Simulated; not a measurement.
# Ag2S (P2_1/c): spin-orbit coupling beyond the local functionals

How far does spin-orbit coupling move the gap of Ag2S (P2_1/c)?

Method: density functionals with and without spin-orbit coupling, plane waves, PAW, in the unnamed code.

## Step 1: The starting structure

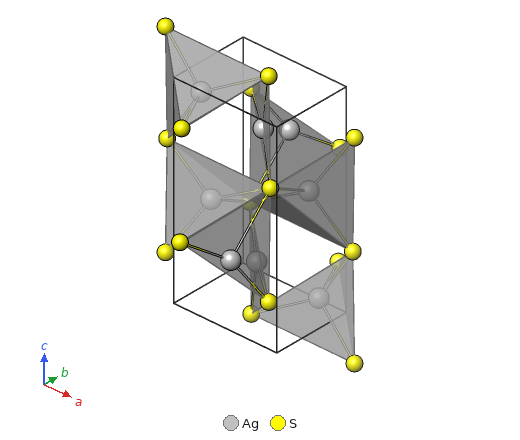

The starting structure, seen slightly off an axis (silver light grey, sulfur yellow). Some periodic images of atoms are drawn too.

Coordinates:

```cif
data_structure
_symmetry_space_group_name_H-M 'P2_1/c'
_symmetry_Int_Tables_number 14
_cell_length_a 4.2310
_cell_length_b 6.9300
_cell_length_c 8.2904
_cell_angle_alpha 90.000
_cell_angle_beta 110.698
_cell_angle_gamma 90.000
_cell_volume 227.39
loop_
_atom_site_label
_atom_site_type_symbol
_atom_site_symmetry_multiplicity
_atom_site_Wyckoff_symbol
_atom_site_fract_x
_atom_site_fract_y
_atom_site_fract_z
_atom_site_occupancy
Ag1 Ag 4 e 0.45620 0.98310 0.69250 1
Ag2 Ag 4 e 0.85350 0.67870 0.56380 1
S1 S 4 e 0.23880 0.76200 0.86940 1
```

The cell and positions come from the Crystallography Open Database and are kept as given unless a step says otherwise. The default PAW set here is soft_2. Its files were made with PBE.

## Step 2: HSE06, 4×2×2 mesh

This step: DFT, HSE06, plane waves, PAW.

Contents of input.yaml:

```yaml
crystal:
  lattice:
    - [4.231, 0.0, 0.0]
    - [0.0, 6.93, 0.0]
    - [-2.9302236439, 0.0, 7.7552644279]
  atoms:
    - { symbol: Ag, position: [0.4562, 0.9831, 0.6925] }
    - { symbol: Ag, position: [0.5438, 0.4831, 0.8075] }
    - { symbol: Ag, position: [0.5438, 0.0169, 0.3075] }
    - { symbol: Ag, position: [0.4562, 0.5169, 0.1925] }
    - { symbol: Ag, position: [0.8535, 0.6787, 0.5638] }
    - { symbol: Ag, position: [0.1465, 0.1787, 0.9362] }
    - { symbol: Ag, position: [0.1465, 0.3213, 0.4362] }
    - { symbol: Ag, position: [0.8535, 0.8213, 0.0638] }
    - { symbol: S, position: [0.2388, 0.762, 0.8694] }
    - { symbol: S, position: [0.7612, 0.262, 0.6306] }
    - { symbol: S, position: [0.7612, 0.238, 0.1306] }
    - { symbol: S, position: [0.2388, 0.738, 0.3694] }
kpoints:
  mp_grid: { grid: [4, 2, 2] }
  band_path:
    path:
      - [0.0, 0.0, 0.0]
      - [0.0, 0.5, 0.0]
      - [0.0, 0.5, 0.5]
      - [0.0, 0.0, 0.5]
      - [-0.5, 0.0, 0.5]
      - [-0.5, 0.5, 0.5]
      - [-0.5, 0.5, 0.0]
      - [-0.5, 0.0, 0.0]
      - [-0.1, 0.0, 0.0]
    npoints: 1
hamiltonian:
  xc: hse06
scf:
  occupations: { method: fixed }
  n_extra_bands: 8
output:
  eigenvalues: true
  write_density: true
  write_potential: true
  elf: true
  volumetric_format: npy
```

Launch:

```sh
dft run input.yaml --threads 3 --pin off --max-ram 92160MiB --backend cuda --events-out ev --progress --plain --runs-dir out --devices 1 --max-vram 13GiB
```

Numbers of over 12 decimals in the logs are rounded to 6 here.

The log of the run:

```text
scf.n_extra_bands = 8 over 88 filled bands (N_el = 176.0): the run solves 96 bands
GPUs: using 1 of 1 available (devices: 1).
Engine: dft, x86_64-unknown-linux-gnu
Pseudopotentials: kind: paw
Pseudopotential: Ag, paw, valence charge 19, recommended cutoff 420 eV (normal), Ag.paw
Pseudopotential: S, paw, valence charge 6, recommended cutoff 420 eV (normal), S.paw
Functional definition: HSE06
  parameter a = 0.25
  parameter omega = 0.11/bohr
  exchange = pbe_x - a*pbe_x_sr(omega) + a*exact_x_sr(omega)
  correlation = pbe_c
davidson cushion auto → on  (no smearing: the cushion is to keep the highest requested band from converging to the state above it; pin scf.eigensolver.cushion to override)
device memory: the entry about to start is reckoned to put 4.5 GiB on a device that reports 39.6 GiB free (of which the cap on the GPU budget leaves the run 13.0 GiB)
GPU FFT provider: cuFFT
GPU libraries: cuBLAS 13.8.2, cuFFT 12.4.0, cuSOLVER 12.3.4
Crystal: 12 atoms, lattice volume = 227.391 Å³
Basis set: ecut = 420 eV, 4439 PW (Γ)
Bands: 96, of which v1, the nominal top of the filled ones, is band 88 counted from 1 (87 counted from 0)
Symmetry: 4 space group operations
Space group: P21/c (ITA 14), of the structure as read, at distance tolerance 6.1e-5 Å
k-points: 12 of 16
Non-local potential: Ag, projectors of the file, l = 0: 3, l = 1: 2, l = 2: 2, l = 3: 1
Non-local potential: S, projectors of the file, l = 0: 2, l = 1: 2, l = 2: 2
PAW form: soft (Blöchl's): semilocal exchange-correlation on the pseudo side does not see the compensation charge
PAW frozen core: Ag, regenerated for the run's functional, and the local potential with it (the file was generated under x = pbe(κ = 0.804, μ = 0.219515), c = pbe(β = 0.066725))
PAW frozen core: S, regenerated for the run's functional, and the local potential with it (the file was generated under x = pbe(κ = 0.804, μ = 0.219515), c = pbe(β = 0.066725))
PAW one-centre angular grid: Ag, 590 points (default); XC on 96 Gauss nodes
PAW one-centre angular grid: S, 110 points (default); XC on 64 Gauss nodes
Initial density: superposition of atomic densities (neutral atoms: chi_scale 0, normalization atom), corrected by the library's trained network
Initial wavefunctions: pseudopotential atomic-orbital guess
GPU buffer pool allocated for 86400 grid points (all kernels)
GPU transforms: local potential and band sums: pruned to the plane-wave sphere, on 30×48×60
Functional: x = pbe(κ = 0.804, μ = 0.219515), c = pbe(β = 0.066725), warm-up for x = pbe(κ = 0.804, μ = 0.219515) + 0.25 (exact − pbe) at short range (hse, ω = 0.207870 Å⁻¹), c = pbe(β = 0.066725); HSE06 as pw.x's `hse` composes it (authors' and Libxc's form: `xc: wpbeh`)
[...]
Frozen-core exchange: fock
SCF iter   1: F=—  HF=-64361.762062 eV  |F-HF|=—  |Δ(HF+E_count)|=         —  Δρ=7.75e-5  dr2=1.11e-5  ethr=5.15e-7  ⟨swp⟩=3.4  Hψ=2953  notcnv=0
preconditioner: auto → none  [insulator: Δε(μ)=1.296 eV  Ē_g=8.997 eV  n_scr=72 (ndim 8)  ℏωp=26.1 eV  f_vac=0.004]
iter 2 solved again at ethr=2.22e-10 eV; its pass at ethr=5.01e-9 eV (dr2=3.91e-7 eV) is discarded
SCF iter   2: F=—  HF=-64361.762060 eV  |F-HF|=—  |Δ(HF+E_count)|=   2.42e-6  Δρ=2.27e-5  dr2=6.67e-7  ethr=2.22e-10  ⟨swp⟩=2.2  Hψ=5750  notcnv=0
SCF iter   3: F=—  HF=-64361.762062 eV  |F-HF|=—  |Δ(HF+E_count)|=   2.22e-6  Δρ=1.43e-5  dr2=4.06e-7  ethr=2.22e-10  ⟨swp⟩=5.3  Hψ=3544  notcnv=0  defer=5
SCF iter   4: F=-64361.762062 eV  HF=-64361.762062 eV  |F-HF|=1.45e-8  |Δ(HF+E_count)|=   9.60e-8  Δρ=2.61e-6  dr2=2.47e-8  ethr=2.20e-10  ⟨swp⟩=3.0  Hψ=3246  notcnv=0
SCF 3 converged in 4 iterations: F = -64361.762062 eV  dr2 = 2.47e-8
hybrid outer 2: dexx = +3.597e-6 eV, tail = 1.81e-7 eV, Δε = 1.84e-3 eV (about 6.15e-5 eV left of the loop's levels)
device memory: the entry about to start is reckoned to put 1.6 GiB on a device that reports 36.1 GiB free (of which the cap on the GPU budget leaves the run 13.0 GiB)
NSCF: frozen V_eff on 9 k-points
hybrid SCF converged: 2 outer / 10 inner (+5 warm-up), last move |dexx| = 3.60e-6 eV, tail = 1.81e-7 eV
Stability not checked: this state was not tested for a lower state beside it, because the functional holds exact exchange (a hybrid, or Hartree-Fock), whose exchange loop this test does not read (fock_operator; see scf.lower_state_search)
Free energy (F): -64361.762063 eV
Frozen-core exchange: fock
Harris-Foulkes:  -64361.762063 eV  (|F-HF|=1.45e-8)
Internal energy: -64361.762063 eV  (E = F + TS)
E sigma→0 (E₀):  -64361.762063 eV
Fermi energy:    11.348740 eV
--- Per-component energies (eV) ---
  E_band       = -2839.047543
  E_kinetic    = 4659.107512
  E_local      = -22279.601564  (includes V_loc(G=0)·N_el)
  E_nonlocal   = 778.860188
  E_hartree    = 10014.738911
  E_xc         = -1487.172365
  E_vxc        = -1761.330232  (∫ρ·V_xc dr)
  E_exx        = -685.658763  (= α·E_x^exact, valence–valence)
  E_paw        = -33355.297306  (= ΣΔE_a)
  E_vpaw       = -2894.258421  (= ΣTr[D̂ρ^β])
  E_aug_tail   = 0.002523  (compensation charges beyond the density's cutoff)
  E_ewald      = -22001.737038
  E_core_change = -5.004160  (= ΣΔE_core)
  E_smearing   = -0.000000  (= −TS)
  E_closure    = -0.000000  (closes the sum)
  Σ components = -64361.762063   (vs F -64361.762063, Δ=7.28e-12)
--- Band table (eV; the first three rows and the last of 12) ---
  k-point 0: bands = [... 84 lower, 10.6180, 10.6915, 11.2354, 11.3487, 12.6444, 13.3736, 14.8367, 15.4178, ... 4 higher]
  k-point 1: bands = [... 84 lower, 10.6332, 10.6332, 11.0401, 11.0401, 13.8510, 13.8510, 14.8935, 14.8935, ... 4 higher]
  k-point 2: bands = [... 84 lower, 10.8134, 10.8134, 11.2788, 11.2788, 13.5572, 13.5572, 13.9093, 13.9093, ... 4 higher]
  k-point 11: bands = [... 84 lower, 10.5926, 10.5926, 10.6968, 10.6968, 14.7602, 14.7602, 15.3529, 15.3529, ... 4 higher]
```

Wall time 37 s (1 × NVIDIA H100 80GB HBM3 (shared by 6 runs) with 3 threads of AMD EPYC 7R13 (Zen 3), shared host); peak memory 1.6 GiB; 56 s of CPU time.

The column dr2 measures how far the density is from self-consistency, as an energy; F and HF (Harris–Foulkes) agree once it is small.

This step gave:

```
gap                     : 1.279 eV
valence top at          : k = (-0.100, 0.000, 0.000)
conduction bottom at    : Γ
least direct gap        : 1.296 eV
exact-exchange fraction : 0.25
```

The gap is indirect, with the least direct gap 0.016 eV higher.

## Step 3: HSE06+SOC, 4×2×2 mesh

The many-body steps leave out spin-orbit coupling, so its effect is taken from a two-component run, with twice the bands.

This step: DFT, HSE06 with spin-orbit coupling, plane waves, PAW.

Changes to input.yaml since step 2:

```diff
@@ -35,4 +35,7 @@
 scf:
-  occupations: { method: fixed }
-  n_extra_bands: 8
+  occupations: { method: fermi_dirac, width: 0.02 }
+  n_extra_bands: 16
+magnetization:
+  noncollinear: true
+  spin_orbit: true
 output:
```

The log of the run:

```text
[...]
GPUs: using 1 of 1 available (devices: 1).
[...]
non-collinear run that drives no moment, with spin-orbit: no starting moment large enough to seed its density (crystal.atoms[].spin), no starting occupations that ask for one, no magnetisation constraint and no magnetic field, so the semilocal B_xc is pinned to zero
[...]
GPU FFT provider: cuFFT
GPU libraries: cuBLAS 13.8.2, cuFFT 12.4.0, cuSOLVER 12.3.4
Crystal: 12 atoms, lattice volume = 227.391 Å³
Basis set: ecut = 420 eV, 4439 PW (Γ)
Bands: 192, of which v1, the nominal top of the filled ones, is band 176 counted from 1 (175 counted from 0)
Symmetry: 4 space group operations + 4 with time reversal
[...]
k-points: 12 of 16
Projection manifold: j_resolved (fully-relativistic pseudo-atomic orbitals)
[...]
GPU buffer pool allocated for 86400 grid points (all kernels)
[...]
SCF iter   6: F=-64351.589540 eV  HF=-64351.589549 eV  |F-HF|=8.48e-6  |Δ(HF+E_count)|=   5.34e-5  Δρ=1.84e-4  dr2=3.60e-5  dr2_m=0.00e0 (ungated)  ethr=2.03e-7  |M|=0.00e0 ∫|m|=0.00e0 μB  |m|>n=0.0e0 m-floor=0.0e0 τ_xc=0.0e0  ⟨swp⟩=3.2  Hψ=5661  notcnv=0
SCF 1 stopped early in 6 iterations: F = -64351.589540 eV  dr2 = 3.60e-5
[...]
GPU FFT provider: cuFFT
GPU libraries: cuBLAS 13.8.2, cuFFT 12.4.0, cuSOLVER 12.3.4
Projection manifold: j_resolved (fully-relativistic pseudo-atomic orbitals)
[...]
GPU buffer pool allocated for 86400 grid points (all kernels)
[...]
Frozen-core exchange: fock
SCF iter   1: F=—  HF=-64354.024285 eV  |F-HF|=—  |Δ(HF+E_count)|=         —  Δρ=1.24e-2  dr2=4.12e-1  dr2_m=0.00e0 (ungated)  ethr=2.05e-7  |M|=0.00e0 ∫|m|=0.00e0 μB  |m|>n=0.0e0 m-floor=0.0e0 τ_xc=0.0e0  β_m=0.30  ⟨swp⟩=7.0  Hψ=11044  notcnv=0
[...]
SCF iter   6: F=-64353.980211 eV  HF=-64353.980220 eV  |F-HF|=9.66e-6  |Δ(HF+E_count)|=   6.35e-5  Δρ=8.08e-5  dr2=3.01e-5  dr2_m=0.00e0 (ungated)  ethr=1.32e-7  |M|=0.00e0 ∫|m|=0.00e0 μB  |m|>n=0.0e0 m-floor=0.0e0 τ_xc=0.0e0  ⟨swp⟩=3.0  Hψ=5666  notcnv=0
SCF 2 stopped early in 6 iterations: F = -64353.980211 eV  dr2 = 3.01e-5
[...]
hybrid outer 1: dexx = +8.856e-2 eV, tail = 1.97e-4 eV
GPU FFT provider: cuFFT
GPU libraries: cuBLAS 13.8.2, cuFFT 12.4.0, cuSOLVER 12.3.4
Projection manifold: j_resolved (fully-relativistic pseudo-atomic orbitals)
GPU buffer pool allocated for 86400 grid points (all kernels)
[...]
Frozen-core exchange: fock
SCF iter   1: F=—  HF=-64353.980491 eV  |F-HF|=—  |Δ(HF+E_count)|=         —  Δρ=7.95e-5  dr2=9.30e-6  dr2_m=0.00e0 (ungated)  ethr=5.59e-7  |M|=0.00e0 ∫|m|=0.00e0 μB  |m|>n=0.0e0 m-floor=0.0e0 τ_xc=0.0e0  β_m=0.30  ⟨swp⟩=5.8  Hψ=5670  notcnv=0
[...]
SCF iter   4: F=-64353.980491 eV  HF=-64353.980491 eV  |F-HF|=1.55e-8  |Δ(HF+E_count)|=   8.19e-8  Δρ=4.73e-6  dr2=4.52e-8  dr2_m=0.00e0 (ungated)  ethr=2.19e-11  |M|=0.00e0 ∫|m|=0.00e0 μB  |m|>n=0.0e0 m-floor=0.0e0 τ_xc=0.0e0  ⟨swp⟩=3.0  Hψ=10186  notcnv=0
SCF 3 converged in 4 iterations: F = -64353.980491 eV  dr2 = 4.52e-8
[...]
NSCF: frozen V_eff on 9 k-points
[...]
Magnetization: |M| = 0.0000 μB,  M = (+0.0000, +0.0000, +0.0000) μB
Absolute magnetization: 0.0000 μB (∫|m|)
  site 0: m = (+0.0000, +0.0000, +0.0000) μB, |m| = 0.0000 μB  (R = 1.02 Å)
  site 1: m = (+0.0000, +0.0000, +0.0000) μB, |m| = 0.0000 μB  (R = 1.02 Å)
  site 2: m = (+0.0000, +0.0000, +0.0000) μB, |m| = 0.0000 μB  (R = 1.02 Å)
  site 3: m = (+0.0000, +0.0000, +0.0000) μB, |m| = 0.0000 μB  (R = 1.02 Å)
  site 4: m = (+0.0000, +0.0000, +0.0000) μB, |m| = 0.0000 μB  (R = 1.05 Å)
  site 5: m = (+0.0000, +0.0000, +0.0000) μB, |m| = 0.0000 μB  (R = 1.05 Å)
  site 6: m = (+0.0000, +0.0000, +0.0000) μB, |m| = 0.0000 μB  (R = 1.05 Å)
  site 7: m = (+0.0000, +0.0000, +0.0000) μB, |m| = 0.0000 μB  (R = 1.05 Å)
  site 8: m = (+0.0000, +0.0000, +0.0000) μB, |m| = 0.0000 μB  (R = 1.02 Å)
  site 9: m = (+0.0000, +0.0000, +0.0000) μB, |m| = 0.0000 μB  (R = 1.02 Å)
  site 10: m = (+0.0000, +0.0000, +0.0000) μB, |m| = 0.0000 μB  (R = 1.02 Å)
  site 11: m = (+0.0000, +0.0000, +0.0000) μB, |m| = 0.0000 μB  (R = 1.02 Å)
Free energy (F): -64353.980492 eV
Frozen-core exchange: fock
[...]
Internal energy: -64353.980492 eV  (E = F + TS)
E sigma→0 (E₀):  -64353.980492 eV
Fermi energy:    12.016803 eV
[...]
--- Band table (eV; the first three rows and the last of 12) ---
  k-point 0: bands = [... 172 lower, 11.2417, 11.2417, 11.3671, 11.3671, 12.6542, 12.6542, 13.3737, 13.3737, ... 12 higher]
  k-point 1: bands = [... 172 lower, 11.0548, 11.0548, 11.0548, 11.0548, 13.8527, 13.8527, 13.8527, 13.8527, ... 12 higher]
  k-point 2: bands = [... 172 lower, 11.2899, 11.2899, 11.2899, 11.2899, 13.5567, 13.5567, 13.5567, 13.5567, ... 12 higher]
  k-point 11: bands = [... 172 lower, 10.7114, 10.7114, 10.7145, 10.7145, 14.7533, 14.7533, 14.7617, 14.7617, ... 12 higher]
```

Wall time 2.5 min (1 × NVIDIA H100 80GB HBM3 (shared by 6 runs) with 3 threads); peak memory 3 GiB.

Numbers from this step:

```yaml
gap: 1.276 eV
valence_top_at: k = (-0.100, 0.000, 0.000)
conduction_bottom_at: Γ
least_direct_gap: 1.287 eV
exact_exchange_fraction: 0.25
```

The gap is that of HSE06.

## Step 4: Together

Times are wall times on 1 × NVIDIA H100 80GB HBM3 (shared by 6 runs) with 3 threads of AMD EPYC 7R13 (Zen 3), shared host, good to a factor of about two.

```csv
level,gap (eV),with coupling (eV),change (eV),time,with coupling
HSE06,1.28,1.28,−0.004,37 s,2.5 min
```

## Step 5: What came out

| Item | Value |
| --- | --- |
| HSE06 | 1.28 eV |
| HSE06+SOC | 1.28 eV |

In words: Spin-orbit coupling changes the gap by −0.004 eV and the least direct gap by −0.01 eV.

[Paths, hosts, dates, memory and timing lines, banners, echoed tables and standing remarks are left out of the program output.]

[Logs are printed without paths, hosts, clocks, repeated set-up lines and the standing remarks that a program may print on its own settings, such as how far it seeks lower states.]

[Runs of the session that timed out or met a known fault of the program may be left out.]

[Cells called generated may have been cut or substituted from an entry of the Crystallography Open Database or the Materials Project.]

[Hosts, paths, dates, database ids (printed as entryN), source tags and the programs' standing remarks are cut or masked in the printed files.]
